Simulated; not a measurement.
# Beryllium: reflectivity from infrared to ultraviolet

Beryllium (Be), space group P6₃/mmc (No. 194); a = 2.285 Å and c = 3.584 Å. The run used LDA, for independent particles, on a mesh of 21 × 21 × 11 k-points. The carriers enter as a Drude term with a damping of 0.05 eV, which is set by hand. The field points along the optic axis.

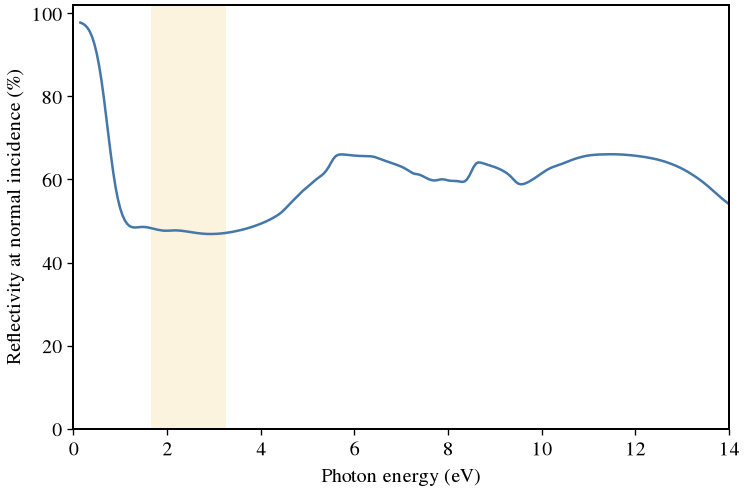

At 0.5 eV the metal reflects 90 % of the light. Within the visible range (shaded) the value runs between 47 and 48 %. Reflectivity falls under one half at 1.1 eV. The carriers alone would have a plasma energy of 4.8 eV; transitions between bands shape the curve as well.

Local fields are left out.

Values given without a source come from calculations.

The run (SCF and optical response, LDA, Be, 2 atoms, k-mesh 16×16×9, cutoff 420 eV, dense mesh 21×21×11) took 33 s on 4 threads of Intel Xeon at 2.70GHz, shared host.
